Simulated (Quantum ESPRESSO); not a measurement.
# Core-hole calculation of the Si L₃ edge in SiO2 (Quartz, P3_121), part 4 of 4

Aim: the near-edge shape at the Si L₃ edge of SiO2 (Quartz, P3_121), and what the core hole does to it.

Quantum ESPRESSO 7.5; X-ray absorption near-edge structure, plane-wave PAW PBE, one-electron final states by a Lanczos continued fraction.

So far. Step 8 (Spectrum with FCH, Si atom 1): Main maxima below 24 eV (height): 1.7 eV (1.07), 2.9 eV (1.48), 6.5 eV (0.73), 9.3 eV (1.63), 13.3 eV (0.80) and 20.4 eV (1.76).  Step 8 (Spectrum with FCH, Si atom 1): The hole costs E(hole) − E(ground) = 96.62 eV, and the lowest empty level of the hole cell lies at 8.19 eV, which puts the zero at 104.81 eV.

## (12) Cell with XCH, Si atom 1

Level of this step: plane-wave PAW DFT, PBE, scalar-relativistic, self-consistent field (Quantum ESPRESSO).

The holes are 4.9 Å apart. The excited electron is kept in the cell, where it fills the lowest empty states and screens the hole.

Changed against the first core-hole run: core hole to XCH.

scf.in reads:

```
&control
   calculation='scf', prefix='x', pseudo_dir='../pp', outdir='tmp', tprnfor=.true.
/
&system
   ibrav=0, nat=9, ntyp=3, nbnd=30
   ecutwfc=47, ecutrho=360
   occupations='smearing', smearing='gaussian', degauss=0.003
/
&electrons
   conv_thr=9.0e-08, electron_maxstep=120
   mixing_beta=0.5
/
ATOMIC_SPECIES
Sih 1.0 Si.pbe-n-kjpaw-2pch.UPF
Si 1.0 Si.pbe-n-kjpaw.UPF
O 1.0 O.pbe-n-kjpaw.UPF
CELL_PARAMETERS angstrom
  2.45790000 -4.25720768 0.00000000
  -2.45790000 -4.25720768 0.00000000
  0.00000000 0.00000000 -5.40910000
ATOMIC_POSITIONS crystal
Sih  0.00000000 0.53030000 0.00000000
Si   0.46970000 0.00000000 0.33333333
Si   0.53030000 0.46970000 0.66666667
O    0.58580000 0.14620000 0.54766667
O    0.14620000 0.26800000 0.21433333
O    0.26800000 0.58580000 0.88100000
O    0.41420000 0.73200000 0.45233333
O    0.85380000 0.41420000 0.78566667
O    0.73200000 0.85380000 0.11900000
K_POINTS automatic
4 4 4 0 0 0
```

Launch:

```bash
$ OMP_NUM_THREADS=1 mpirun --oversubscribe --bind-to none -np 8 pw.x -nk 8 -in scf.in > scf.out
```

What it wrote:

```text
     [... banner and references ...]
[banner, memory and clock lines left out]
using ibrav=0 with symmetry is DISCOURAGED, use correct ibrav instead

     G-vector sticks info

     bravais-lattice index     =            0
     lattice parameter (alat)  =       9.2895  a.u.
     unit-cell volume          =     763.9073 (a.u.)^3
     number of atoms/cell      =            9
     number of atomic types    =            3
     number of electrons       =        49.00
     number of Kohn-Sham states=           30
     kinetic-energy cutoff     =      47.0000  Ry
     charge density cutoff     =     360.0000  Ry
     scf convergence threshold =      9.0E-08
     mixing beta               =       0.5000
     number of iterations used =            8  plain     mixing
     Exchange-correlation= SLA  PW   PBX  PBC
                           (   1   4   3   4   0   0   0)

     celldm(1)=   9.289516  celldm(2)=   0.000000  celldm(3)=   0.000000
     celldm(4)=   0.000000  celldm(5)=   0.000000  celldm(6)=   0.000000

     crystal axes: (cart. coord. in units of alat)
               a(1) = (   0.500000  -0.866025   0.000000 )
               a(2) = (  -0.500000  -0.866025   0.000000 )
               a(3) = (   0.000000   0.000000  -1.100350 )

     reciprocal axes: (cart. coord. in units 2 pi/alat)
               b(1) = (  1.000000 -0.577350  0.000000 )
               b(2) = ( -1.000000 -0.577350 -0.000000 )
               b(3) = (  0.000000 -0.000000 -0.908802 )

     PseudoPot. #1 for Si:     Pseudo is Projector augmented-wave + core cor, Zval =  5.0

     PseudoPot. #2 for Si:     Pseudo is Projector augmented-wave + core cor, Zval =  4.0

[...]
total energy              =    -393.02902021 Ry
     estimated scf accuracy    <       0.00000021 Ry

     iteration # 16     ecut=    47.00 Ry     beta= 0.50
     Davidson diagonalization with overlap
     ethr =  3.34E-10,  avg # of iterations =  4.0

     End of self-consistent calculation

          k = 0.0000-0.0000 0.0000 (  4145 PWs)   bands (ev):

   -17.4928 -15.8893 -15.3089 -15.3011 -15.2560 -14.2752  -7.1232  -5.9249
    -3.8529  -3.6174  -3.2820  -2.4283  -0.7374  -0.4312  -0.3508  -0.1668
     0.7607   0.9685   1.0057   1.2871   1.5499   1.8112   2.0412   2.4506
     8.1302  10.7709  10.9979  11.1388  11.8504  12.5755

     [... bands of 23 further k-points ...]

     the Fermi energy is     9.9668 ev

!    total energy              =    -393.02902026 Ry
     total all-electron energy =     -2636.468552 Ry
     estimated scf accuracy    <          7.7E-09 Ry
     smearing contrib. (-TS)   =      -0.00019783 Ry
     internal energy E=F+TS    =    -393.02882243 Ry

     The total energy is F=E-TS. E is the sum of the following terms:
     one-electron contribution =    -102.68192345 Ry
     hartree contribution      =      79.23359850 Ry
     xc contribution           =     -64.40432527 Ry
     ewald contribution        =    -142.50334689 Ry
     one-center paw contrib.   =    -162.67282533 Ry

     convergence has been achieved in  16 iterations

     Forces acting on atoms (cartesian axes, Ry/au):

     atom    1 type  1   force =     0.00442062    0.00765674    0.00000000
     atom    2 type  2   force =     0.01210023    0.00703191   -0.05629115
     atom    3 type  2   force =     0.00003970    0.01399506    0.05629115
[...]
atom    8 type  3   force =     0.04938109   -0.04265056   -0.01973111
     atom    9 type  3   force =     0.02676900   -0.03002835    0.04517874

     Total force =     0.156098     Total SCF correction =     0.000196

     XML data file, charge density, pseudopotentials, collected wavefunctions
```

Elapsed: 33 s, on 8 MPI ranks of Arm Neoverse V1, shared host; peak memory 0.14 GiB; 4.4 min of CPU time.

Energy with the hole: -35870.982 eV, cores included.

## (13) Spectrum with XCH, Si atom 1

Changed against the first core-hole run: core hole to XCH.

xspectra.in reads:

```
&input_xspectra
   calculation='xanes_dipole', edge='L3'
   prefix='x', outdir='tmp', xiabs=1, xe0=8.4198
   xonly_plot=.false., x_save_file='xanes.sav'
   xniter=3000, xcheck_conv=20, xerror=0.005
   xcoordcrys=.false., xepsilon(1)=1, xepsilon(2)=0, xepsilon(3)=0
/
&plot
   xnepoint=413, xemin=-10, xemax=45, terminator=.true., cut_occ_states=.true.
   xgamma=0.4
/
&pseudos
   filecore='../Si.wfc'
/
&cut_occ
   cut_desmooth=0.1, cut_stepl=0.05, cut_stepu=0.05, cut_ierror=1e-5
/
5 5 4 0 0 0
```

Launch:

```bash
$ OMP_NUM_THREADS=1 mpirun --oversubscribe --bind-to none -np 8 xspectra.x -nk 8 -in xspectra.in > xspectra.out
```

What it wrote:

```text
     [... banner and references ...]
Reading input_file

     calculation: xanes_dipole

     xepsilon  [cartesian coordinates]:   1.000000   0.000000   0.000000

     xonly_plot: FALSE
        => complete calculation: Lanczos + spectrum plot

     filecore (core-wavefunction file): ../Si.wfc

     main plot parameters:
        cut_occ_states: TRUE
        gamma_mode:  constant
        -> using xgamma [eV]:  0.40
        xemin [eV]: -10.00
        xemax [eV]:  45.00
        xnepoint:  413
        xe0 [eV]:   8.419800 (energy zero read in input file)

[...]
Results of STEP 1 successfully written in x_save_file
     x_save_file name:
     ->  xanes.sav
     x_save_file version:  2

     ... End STEP 1 ...

     ... Begin STEP 2 ...

     The spectrum is calculated using the following parameters:
        xe0 [eV]:    8.4198
        the occupied states are elimintate from the spectrum
        xemin [eV]: -10.00
        xemax [eV]:  45.00
        xnepoint:  413
        constant broadening parameter [eV]:    0.400
        Core level energy [eV]:  -99.20
         (from electron binding energy of neutral atoms in X-ray data booklet)

     Cross-section successfully written in xanes.dat

     ... End STEP 2 ...

                                END JOB XSpectra
```

Elapsed: 4.7 min, on 8 MPI ranks; peak memory 0.12 GiB; 38 min of CPU time.

```tsv
E (eV)	first run	this run
-2.0	0.04	0.05
-1.0	0.07	0.08
0.0	0.16	0.22
1.0	0.57	0.71
2.0	0.98	1.13
3.0	1.46	1.22
4.0	0.79	0.88
5.0	0.74	0.71
6.0	0.68	0.73
7.0	0.70	0.63
8.0	0.84	1.10
9.0	1.60	1.48
10.0	1.20	1.03
11.0	0.95	0.89
12.0	0.77	0.73
13.0	0.77	0.78
14.0	0.72	0.89
15.0	0.94	0.96
16.0	1.02	1.04
17.0	1.16	1.19
18.0	1.42	1.46
19.0	1.67	1.54
20.0	1.75	1.63
21.0	1.75	1.78
22.0	1.67	1.61
23.0	1.50	1.56
24.0	1.50	1.59
25.0	1.57	1.60
26.0	1.50	1.56
27.0	1.44	1.42
28.0	1.33	1.43
29.0	1.26	1.26
30.0	1.23	1.32
31.0	1.23	1.29
32.0	1.08	1.03
```

Against the first run the r.m.s. difference is 10 %. The highest intensity below 16 eV goes from 9.3 eV (1.63) to 8.8 eV (1.50).

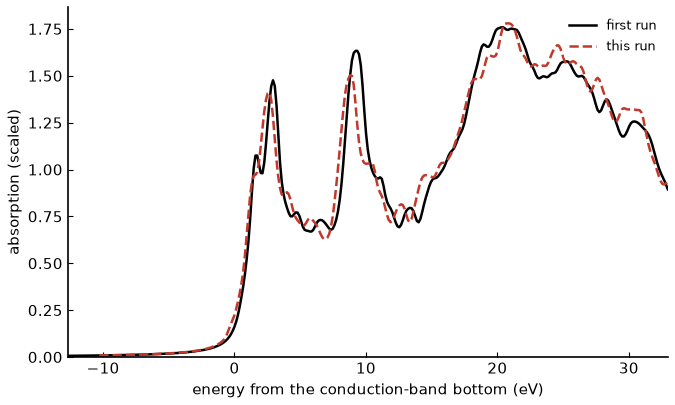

The effect of the change (core hole to XCH).

The photon energy of the zero moves by +1.17 eV.

## (14) With and without the hole

Both curves are counted from their own zero, so only the shift of weight within the empty states shows.

```tsv
E (eV)	no hole	FCH
-2.0	0.03	0.04
-1.0	0.04	0.07
0.0	0.07	0.16
1.0	0.13	0.57
2.0	0.27	0.98
3.0	0.68	1.46
4.0	1.01	0.79
5.0	1.15	0.74
6.0	1.28	0.68
7.0	1.19	0.70
8.0	0.96	0.84
9.0	1.21	1.60
10.0	1.17	1.20
11.0	1.20	0.95
12.0	1.09	0.77
13.0	0.97	0.77
14.0	0.88	0.72
15.0	1.17	0.94
16.0	1.15	1.02
17.0	1.11	1.16
18.0	1.19	1.42
19.0	1.37	1.67
20.0	1.34	1.75
21.0	1.32	1.75
22.0	1.69	1.67
23.0	1.65	1.50
24.0	1.73	1.50
25.0	1.90	1.57
26.0	2.06	1.50
27.0	2.23	1.44
28.0	2.25	1.33
29.0	2.44	1.26
30.0	2.27	1.23
31.0	2.24	1.23
32.0	2.45	1.08
```

With each curve scaled to its own mean, the area from −2 to 6 eV with the hole is 5.2 against 4.0, and the centre of weight from −1 to 20 eV moves by -0.4 eV: the hole pulls the absorber's empty states down.

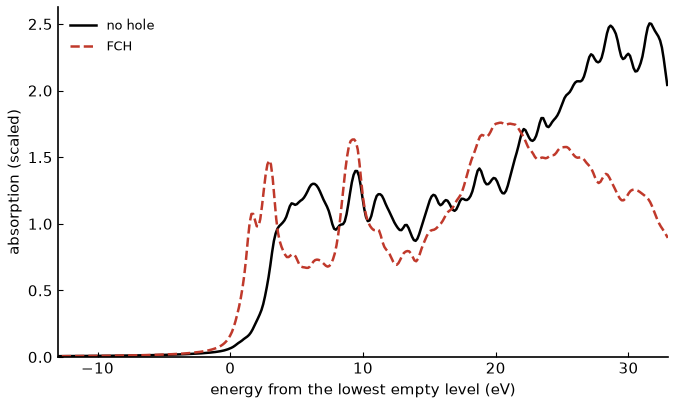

The Si L₃ edge with and without the core hole, each from its own zero; the highest intensity below 16 eV lies at 9.3 eV with the hole.

## (15) Runs not followed above

These runs aren't followed: redraws of a spectrum that repeat one shown, runs with a planted fault or a state judged unsound, or a program's part that gave no sound spectrum.

| program | step | status | elapsed |
| --- | --- | --- | --- |
| Quantum ESPRESSO | spectrum with FCH, other settings | converged | 2.4 min |

## (16) Outcome

| Property | Result |
| --- | --- |
| absorber and edge | Si L₃, atom 1 of the ground-state input (counted from 1) |
| surroundings | 4 O at 1.61 Å (tetrahedral, site symmetry 2) |
| highest intensity below 16 eV | 9.3 eV above the zero, height 1.63 |
| photon energy of the zero, with the added terms | 103.8 eV (raw 104.8 eV; uncertain by a few eV) |

**Reading.** The Si L₃ edge of atom 1, with 4 O at 1.61 Å (tetrahedral, site symmetry 2), has its highest intensity of the first 16 eV at 9.3 eV above the zero, near 113 eV in photon energy (uncertain by a few eV), 1.6 times the mean level of the first 20 eV (Lorentzian half width 0.4 eV). With each curve scaled to its own mean, the area from −2 to 6 eV with the hole is 5.2 against 4.0, and the centre of weight from −1 to 20 eV moves by -0.4 eV: the hole pulls the absorber's empty states down. Changing the core hole to XCH alters the shape by 10 % r.m.s., a modest effect on the whole. At the Si L₃ edge of atom 1 polarisation matters most near 8.9 eV, where the curves differ by 0.3 on this scale. Only the L₃ part is meant: spin–orbit coupling of the core level isn't computed and the L₂ copy isn't added. The holes are only 4.9 Å apart, so the shape is probably not converged with cell size; no larger cell was run here. Lifetime broadening is put in by hand, and intensities beyond about 20 eV depend on it and on the partial waves. The structure is a published determination, not relaxed.

[Banner, clock and machine lines of the logs are left out without a mark of their own.]

[Logs are printed without paths, hosts, clocks, repeated set-up lines and the standing remarks that a program may print on its own settings, such as how far it seeks lower states.]

[Hosts, paths, dates, database ids (printed as entryN), source tags and the programs' standing remarks are cut or masked in the printed files.]

[Lists of maxima count a maximum above −3 eV only where it reaches 4 % of the highest in the window and stands out from its surroundings by 2 % of it (1.5 % where it reaches 55 %); shoulders and weaker maxima are passed over, and of the rest the first, up to two pre-edge ones and the few strongest are named.]
